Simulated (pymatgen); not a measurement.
# X-ray powder lines of FeSi₂

Linzhiite (FeSi₂), tetragonal, space group P4/mmm (No. 123), a = 2.684 Å and c = 5.128 Å. The X-ray powder pattern was calculated from the crystal structure from 2° to 50° for Mo Kα radiation (0.7107 Å) (kinematic theory, neutral, spherical atoms, B factors of 0.8 to 1.1 Å²). Lines under 0.5 % of the strongest are left out.

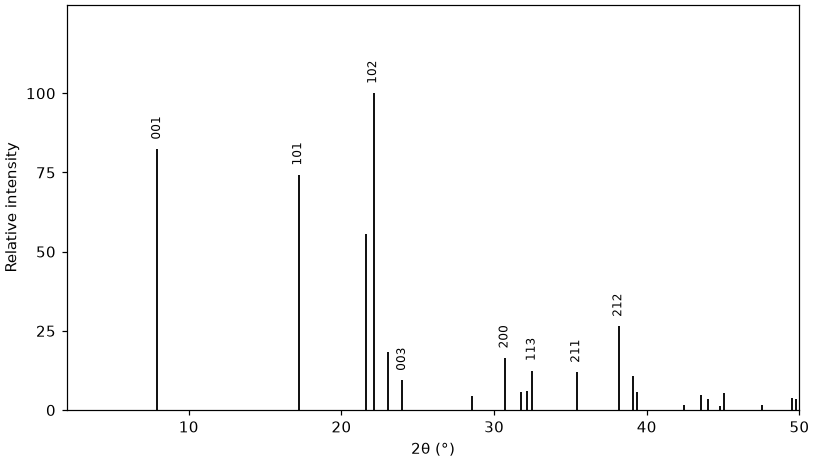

The strongest line is (102) at 2θ = 22.10°, which by Bragg's law belongs to a spacing of 1.854 Å. The next strongest, (001) at 7.95°, reaches 82 % of it. The lines (001), (003) and (004) are orders of reflection by the same planes, stacked along the long c axis. Towards low angles the pattern ends with (001) at 7.95°, from planes 5.128 Å apart.

Run time: 1.4 s on 1 thread of Arm Neoverse V2, shared host (pymatgen, X-ray powder pattern, FeSi2).
